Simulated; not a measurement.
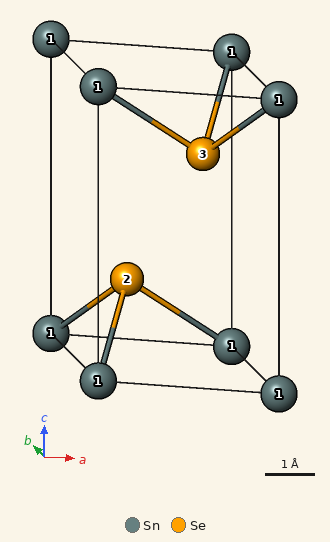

*The structure as given in the input (ball-and-stick view of the cell of the calculation, seen slightly off an axis; atoms are numbered from 1 in the order of the input). An atom can appear more than once, as a periodic image.*

Near neighbours in the periodic cell (some may lie outside the picture): Sn has 6 Se at 2.71 Å; Se has 3 Sn at 2.71 Å.

## Run report: SnSe2, Wannier-function calculation

System: SnSe2 (P-3m1, 3 atoms in the cell).
Method: DFT, PBE, plane waves, PAW, no spin polarisation.

The structure derives from an entry of the Crystallography Open Database. The geometry comes from this level: r2scan-rvv10. Figures and captions count atoms from 1; the log counts them from 0 in places.

Input file
```yaml
crystal:
  lattice:
    - [3.8251638426, 0.0, 0.0]
    - [-1.9125819213, 3.3126890613, 0.0]
    - [0.0, 0.0, 6.2270560849]
  atoms:
    - { symbol: Sn, position: [0.0, 0.0, 0.0] }
    - { symbol: Se, position: [0.3333333333, 0.6666666667, 0.2530760455] }
    - { symbol: Se, position: [0.6666666667, 0.3333333333, 0.7469239545] }
kpoints:
  mp_grid: { grid: [6, 6, 4] }
  band_path:
    path:
      - [[0.0, 0.0, 0.0], [0.5, 4.364904629449e-17, 6.875310488321e-18], [0.3333333333333, 0.3333333333333, 4.583540325547e-18], [0.0, 0.0, 0.0], [-8.590967314973e-35, 4.406000089684e-35, 0.5], [0.5, 4.298744022052e-17, 0.5], [0.3333333333333, 0.3333333333333, 0.5], [-8.590967314973e-35, 4.406000089684e-35, 0.5]]
      - [[0.5, 4.298744022052e-17, 0.5], [0.5, 4.364904629449e-17, 6.875310488321e-18]]
      - [[0.3333333333333, 0.3333333333333, 0.5], [0.3333333333333, 0.3333333333333, 4.583540325547e-18]]
    npoints: 10
hamiltonian:
  xc: pbe
scf:
  occupations: { method: fixed }
  n_extra_bands: 6
output:
  forces: false
  stress: false
  eigenvalues: true
  wannier:
    kmesh: [6, 6, 4]
    projections: [{ species: Se, l: p, shell: 4 }]
    minimise: true
    write_hr: true
    conv_tol: 1.0e-08
    max_iter: 1000
    disentanglement: { window: [-20.33, 16.56], frozen_window: [3.89, 8.97] }
```

File wannier.win
```
! dft wannier90 interface
! projections by site (counted from 0) and shell: 1 4P, 2 4P
! states of the run's bands (counted from 1): 1-10, 16-30
num_bands = 25
num_wann  = 6
num_iter  = 2000
conv_tol = 1e-8
conv_window = 5
dis_win_min = -20.33
dis_win_max = 16.56
dis_froz_min = 3.89
dis_froz_max = 8.97
dis_num_iter = 10000
guiding_centres = true
write_hr = true

begin unit_cell_cart
Ang
       3.8251638425830836                      0.0                      0.0
      -1.9125819212915418         3.31268906131465                      0.0
                      0.0                      0.0             6.2270560849
end unit_cell_cart

begin atoms_frac
Sn                       0.0                      0.0                      0.0
Se        0.3333333333333333       0.6666666666666666             0.2530760455
Se        0.6666666666666666       0.3333333333333333             0.7469239545
end atoms_frac

mp_grid = 6 6 4
```

Run on 4 threads of Arm Neoverse V2, 24 GiB of memory available, shared host.

Command:
```bash
dft run input.yaml --threads 4 --pin off --max-ram 3686MiB --backend cpu --events-out ev --progress --plain --runs-dir out
```

Log
```
scf.n_extra_bands = 6 over 23 filled bands (N_el = 46.0): the run solves 29 bands
Engine: dft, aarch64-unknown-linux-gnu
Pseudopotentials: kind: paw
Pseudopotential: Sn, paw, valence charge 14, recommended cutoff 420 eV (normal), Sn.paw
Pseudopotential: Se, paw, valence charge 16, recommended cutoff 420 eV (normal), Se.paw
Functional definition: PBE
  parameter kappa = 0.804
  parameter beta = 0.06672455060314922
  exchange = pbe_x(kappa = kappa, mu = beta*pi^2/3)
  correlation = pbe_c(beta = beta)
Crystal: 3 atoms, lattice volume = 78.907 Å³
Basis set: ecut = 420 eV, 1545 PW (Γ)
Bands: 29, of which v1, the nominal top of the filled ones, is band 23 counted from 1 (22 counted from 0)
Symmetry: 12 space group operations
Space group: P-3m1 (ITA 164), of the structure as read, at distance tolerance 4.3e-5 Å
k-points: 24 of 144
Non-local potential: Sn, projectors of the file, l = 0: 2, l = 1: 2, l = 2: 2, l = 3: 2
Non-local potential: Se, projectors of the file, l = 0: 2, l = 1: 2, l = 2: 3, l = 3: 1
PAW form: soft (Blöchl's): semilocal exchange-correlation on the pseudo side does not see the compensation charge
PAW one-centre angular grid: Sn, 590 points (default); XC on 64 Gauss nodes
PAW one-centre angular grid: Se, 590 points (default); XC on 64 Gauss nodes
Initial density: superposition of atomic densities (neutral atoms: chi_scale 0, normalization atom), corrected by the library's trained network
Initial wavefunctions: pseudopotential atomic-orbital guess
Functional: x = pbe(κ = 0.804, μ = 0.2195149727645171), c = pbe(β = 0.06672455060314922)
SCF iter   1: F=—  HF=-16963.338683 eV  |F-HF|=—  |Δ(HF+E_count)|=         —  Δρ=1.59e-3  dr2=3.24e-3  ethr=1.77e-3  ⟨swp⟩=5.0  Hψ=2525  notcnv=0  defer=90
preconditioner: auto → Resta (q_TF=auto, 2.494 Å⁻¹)  ε∞=2.6  [insulator: Δε(μ)=0.799 eV  Ē_g=16.692 eV  n_scr=22 (ndim 8)  ℏωp=21.3 eV  f_vac=0.078  ε∞_Penn≈2.6]
SCF iter   2: F=—  HF=-16963.337408 eV  |F-HF|=—  |Δ(HF+E_count)|=   1.28e-3  Δρ=6.90e-4  dr2=2.29e-4  ethr=7.05e-6  ⟨swp⟩=3.0  Hψ=1465  notcnv=0  defer=93
SCF iter   3: F=—  HF=-16963.337503 eV  |F-HF|=—  |Δ(HF+E_count)|=   9.47e-5  Δρ=3.61e-4  dr2=5.59e-5  ethr=4.97e-7  ⟨swp⟩=2.0  Hψ=1264  notcnv=0  defer=93
SCF iter   4: F=—  HF=-16963.337556 eV  |F-HF|=—  |Δ(HF+E_count)|=   5.30e-5  Δρ=9.05e-5  dr2=4.09e-6  ethr=1.21e-7  ⟨swp⟩=2.0  Hψ=854  notcnv=0  defer=44
SCF iter   5: F=—  HF=-16963.337560 eV  |F-HF|=—  |Δ(HF+E_count)|=   4.46e-6  Δρ=1.71e-5  dr2=2.54e-7  ethr=8.90e-9  ⟨swp⟩=3.0  Hψ=1197  notcnv=0  defer=52
SCF iter   6: F=-16963.337561 eV  HF=-16963.337561 eV  |F-HF|=3.45e-8  |Δ(HF+E_count)|=   3.48e-7  Δρ=5.39e-6  dr2=2.89e-8  ethr=2.17e-10  ⟨swp⟩=8.8  Hψ=3275  notcnv=0
SCF 1 converged in 6 iterations: F = -16963.337561 eV  dr2 = 2.89e-8
  greatest PAW one-centre occupation: 1.000 electrons in one spin orbital (limit 2), on the Se atom at site 2 (counted from 0), in its partial waves of l = 2
NSCF: frozen V_eff on 93 k-points
NSCF: frozen V_eff on 27 k-points
the Wannier pass solved 27 of the 144 points of its mesh, and has the states at the others by symmetry: states obtained by the crystal's operations at points that were solved too leave a residual of 2.61e-13 eV (read by the count's bands and the next), within 1.11e-5 eV
NSCF: frozen V_eff on 27 k-points
the Wannier pass solved 27 of the 144 points of its mesh, and has the states at the others by symmetry: states obtained by the crystal's operations at points that were solved too leave a residual of 2.26e-13 eV (read by the count's bands and the next), within 1.11e-5 eV
SCF converged after 6 iterations
Free energy (F): -16963.337561 eV
Harris-Foulkes:  -16963.337561 eV  (|F-HF|=3.45e-8)
Internal energy: -16963.337561 eV  (E = F + TS)
E sigma→0 (E₀):  -16963.337561 eV
Fermi energy:    7.749223 eV
--- Per-component energies (eV) ---
  E_band       = -870.170700
  E_kinetic    = 424.986444
  E_local      = -6107.308078  (includes V_loc(G=0)·N_el)
  E_nonlocal   = -1222.412725
  E_hartree    = 3125.403612
  E_xc         = -589.819893
  E_vxc        = -291.312966  (∫ρ·V_xc dr)
  E_paw        = -7963.778469  (= ΣΔE_a)
  E_vpaw       = 75.074631  (= ΣTr[D̂ρ^β])
  E_aug_tail   = -0.001229  (compensation charges beyond the density's cutoff)
  E_ewald      = -4630.407223
  E_smearing   = -0.000000  (= −TS)
  E_closure    = -0.000000  (closes the sum)
  Σ components = -16963.337561   (vs F -16963.337561, Δ=0.00e0)
--- Band table (eV; the first three rows and the last of 24) ---
  k-point 0: bands = ["-38.9771", "-38.9771", "-38.9771", "-38.9771", "-38.9526", "-38.9526", "-38.9521", "-38.9521", "-38.9429", "-38.9427", "-13.4272", "-13.4272", "-13.3921", "-13.3799", "-13.3799", "-5.9711", "-4.3493", "1.6706", "7.2343", "7.2343", "7.5027", "7.5027", "7.6764", "8.8080", "10.8711", "12.4532", "12.4532", "15.8475", "16.8031"]
  k-point 1: bands = ["-38.9771", "-38.9771", "-38.9771", "-38.9771", "-38.9525", "-38.9525", "-38.9522", "-38.9522", "-38.9428", "-38.9427", "-13.4272", "-13.4272", "-13.3920", "-13.3799", "-13.3799", "-5.8902", "-4.5114", "2.0524", "6.5518", "7.1759", "7.1759", "7.5906", "7.5906", "9.6880", "10.8557", "12.3206", "12.3206", "15.9893", "16.4884"]
  k-point 2: bands = ["-38.9771", "-38.9771", "-38.9771", "-38.9771", "-38.9524", "-38.9524", "-38.9523", "-38.9523", "-38.9428", "-38.9427", "-13.4272", "-13.4272", "-13.3919", "-13.3799", "-13.3799", "-5.7904", "-4.6877", "2.5297", "5.7074", "7.1358", "7.1358", "7.6611", "7.6611", "10.2442", "10.7827", "12.1948", "12.1948", "15.7343", "16.2570"]
  k-point 23: bands = ["-38.9768", "-38.9768", "-38.9768", "-38.9768", "-38.9525", "-38.9525", "-38.9525", "-38.9524", "-38.9424", "-38.9424", "-13.4429", "-13.4429", "-13.3795", "-13.3795", "-13.3615", "-3.9639", "-3.9639", "0.5875", "3.7444", "3.7444", "4.2019", "7.3966", "7.3966", "10.1239", "12.3290", "12.3290", "13.8430", "16.0999", "16.9480"]
Wannier search: line search 1 of at most 1000: gauge-dependent spread (as the search counts it) 0.6998438 Å², largest recent change 1.1e-1 Å² and fall left 2.1e-4 Å² against conv_tol 1.0e-8 Å², 0 stops escaped
WARN: [file] by an estimate from the overlaps, the levels of the selected subspace lie 0.073 eV from the frozen bands on average, midway between mesh points. Up to 0.02 eV counts as a good interpolation. More projections, another frozen window or a finer output.wannier.kmesh can bring them closer
```

File wannier.spreads.toml
```
omega_i_ang2 = 18.618300289261384
omega_d_ang2 = 0.029853095246088972
omega_od_ang2 = 0.5763631194708286
omega_total_ang2 = 19.2245165039783
least_projectability = 0.2578551543629571
b_vectors_match_mmn = true
n_iter = 25
converged = true
rejected_fitted_steps = 0
dis_converged = true
dis_n_iter = 156
dis_n_moved = 0
dis_level_miss = 0.07335106966036647

[[wannier]]
r = [1.912581921334512, 1.2718677405496683, 4.864523574782999]
spread = 3.20408608263865

[[wannier]]
r = [2.0577607342505675, 1.020410660507909, 4.864523575172409]
spread = 3.2040860839149587

[[wannier]]
r = [1.7674031081593837, 1.0204106602717966, 4.864523575765914]
spread = 3.204086084088967

[[wannier]]
r = [0.14517881283546566, 2.2922784008030854, 1.3625325100473467]
spread = 3.204086084297778

[[wannier]]
r = [-0.14517881294732368, 2.292278401100221, 1.362532509459146]
spread = 3.204086084409666

[[wannier]]
r = [-0.000000000006155044889169775, 2.0408213207356702, 1.3625325094483236]
spread = 3.204086084628236

[[curvature_check]]
after_line_search = 12
omega_tilde_before_ang2 = 0.6785557931026209
krylov_steps = 28
lowest_ritz_value_ang2 = -0.13487332950784592
residual_ang2 = 2.2519530326336804e-17
settled = true
first_negative_step = 3
curvature_along_ang2 = -0.13472010490511618
angle_rad = 0.7828364379824926
omega_tilde_after_ang2 = 0.6428906628450742
outcome = "escaped"

[[curvature_check]]
after_line_search = 25
omega_tilde_before_ang2 = 0.6062162147169176
krylov_steps = 24
lowest_ritz_value_ang2 = 0.13425440435836883
residual_ang2 = 6.605569360052177e-10
settled = true
outcome = "no-negative-curvature"
```

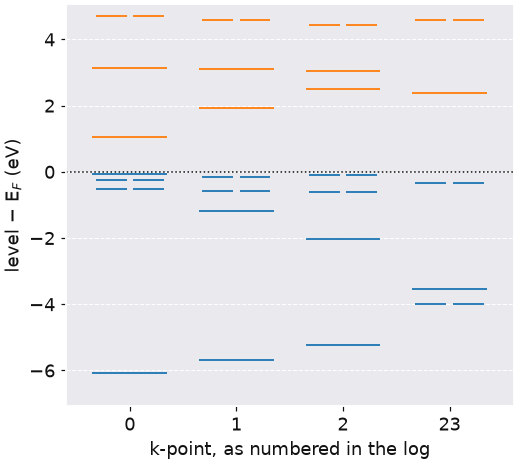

*Kohn–Sham levels near the Fermi level (dotted) at the few k-points that the log prints; levels within 0.02 eV of each other stand side by side.*

Among these points the highest filled and lowest empty levels are 1.13 eV apart; the gap on the full mesh, 0.79 eV, has an edge at a point that isn't printed.

Key numbers

| quantity | value |
| --- | --- |
| outcome | converged |
| space group (tolerance 0.01 Å) | P-3m1 (164) |
| electrons treated | 46 |
| free energy | −16963.3376 eV |
| total spread of the Wannier functions | 19.225 Å² |
| Fermi energy | 7.749 eV |
| gap on the k-point mesh | 0.79 eV |
| wall time | 5 s (CPU time 18 s) |
| peak memory | 0.43 GiB |

Remarks

Settings chosen away from the usual ones: windows.
